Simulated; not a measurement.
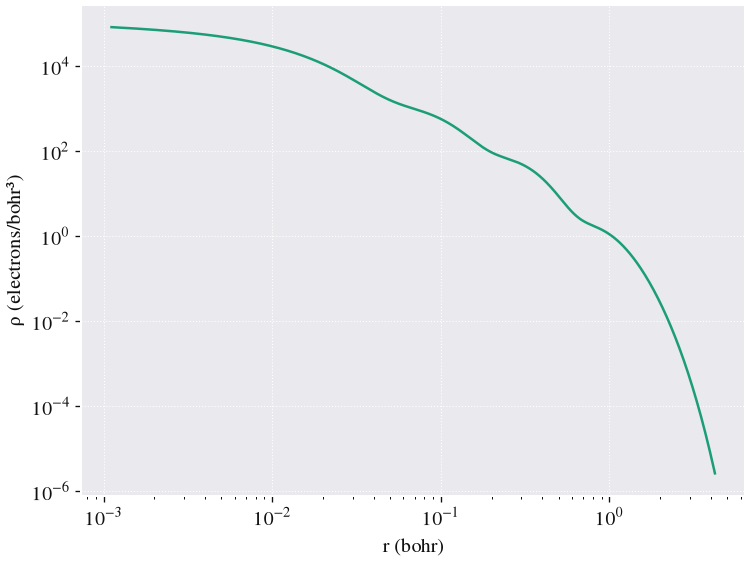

Figure 1. The electron density ρ(r) on a logarithmic scale. The density falls from 82000 electrons/bohr³ at the inner end (r = 0.0011 bohr) to 0.001 at r = 2.80 bohr, a common measure of the size of an atom or ion. The steps in the slope mark the shells; the radial density has its minima at 0.046, 0.20 and 0.73 bohr.

# Run report: Rh⁵⁺, atomic calculation

- system: the rhodium ion Rh⁵⁺ in the configuration [Ar] 3d10 4s1 4p6 4d5 (high spin).
- method: scalar-relativistic Kohn-Sham, LDA (Slater exchange, Perdew-Wang correlation), spin-polarised, spherical densities, finite nucleus (the in-house radial solver)

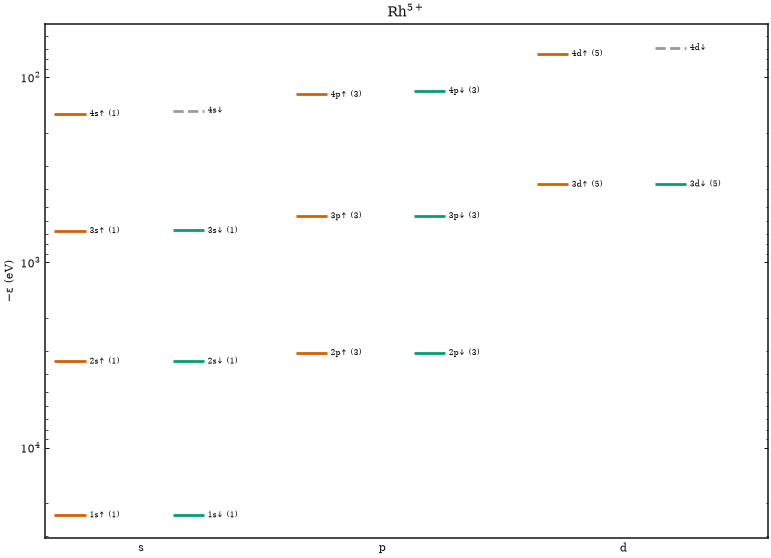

Figure 2. The occupied levels and a few empty ones, on a logarithmic scale of binding energy, are drawn by angular momentum (occupations in brackets, up spins at the left of each column and down spins at the right, empty levels dashed). The highest occupied level is 4d up at −74.5 eV. The highest 6 occupied levels, from the top down, are 4d up (−74.5 eV), 4p down (−118.0 eV), 4p up (−123.8 eV), 4s up (−157.0 eV), 3d down (−377.0 eV), 3d up (−378.5 eV). The lowest empty level drawn is 4s down at −151.3 eV. The largest exchange splitting (down less up) among the shells drawn in both spins is that of 4s, 5.74 eV. The order isn't aufbau: the empty 4s down level lies under the highest occupied one.

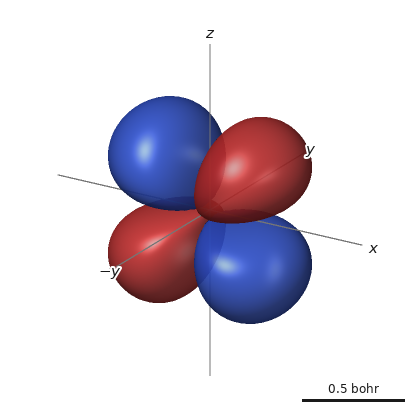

Figure 3. The 3d(xz) orbital of up spin. The surface of constant |ψ| that holds about 85 % of the electron is drawn, red where ψ is positive and blue where it is negative. The radial function comes from the spherical calculation and is multiplied by a real spherical harmonic; the overall sign is chosen so that the largest lobe of P(r) is positive; at the scalar-relativistic level it is the large component. It has the nodal planes xy and yz and no radial node. The maximum of P² lies at 0.291 bohr, ⟨r⟩ = 0.370 bohr, 90 % of the charge lies within 0.588 bohr, and the eigenvalue is −378.5 eV, with 5 electrons in the shell for this spin.

These pictures come from the run below.

The input:
```
Z 45
configuration [Ar] 3d10 4s1 4p6 4d5
relativity scalar-relativistic
functional lda,pw
spin polarised
nucleus finite rms 4.4945 fm
c 137.035999084
```

Energies in input and log are in hartree, lengths in bohr (the nuclear radius in fm).

Output:
```
1s      1   1.0000        -848.41044386
2s      1   1.0000        -125.48962725
2p      1   3.0000        -112.84006623
3s      1   1.0000         -24.73097381
3p      1   3.0000         -20.57373020
3d      1   5.0000         -13.90887064
4s      1   1.0000          -5.77100948
4p      1   3.0000          -4.54821096
4d      1   5.0000          -2.73734055
1s      2   1.0000        -848.39772309
2s      2   1.0000        -125.44185861
2p      2   3.0000        -112.80069211
3s      2   1.0000         -24.68976803
3p      2   3.0000         -20.52950118
3d      2   5.0000         -13.85467278
4s      2   0.0000          -5.56024600
4p      2   3.0000          -4.33749014
4d      2   0.0000          -2.54015220
Etot -4770.438804199913
Ekin 4939.255547220309
Encl -11409.186944275614
Eh 1831.0115252664507
Exc -131.51893241105913
err 2.1359329215619414e-09
it 14
```

Results in brief:

```
                       quantity                      value
                        outcome                  converged
                   total energy         −4770.4388 hartree
                 kinetic energy          4939.2555 hartree
        electron–nucleus energy        −11409.1869 hartree
                 Hartree energy          1831.0115 hartree
    exchange–correlation energy        −131.518932 hartree
radius at density 0.001 e/bohr³                  2.80 bohr
                 SCF iterations                         14
                       hardware  1 CPU thread, shared host
```

Timing: the run behind this needed 0.12 s of wall time on one thread (processor not recorded).
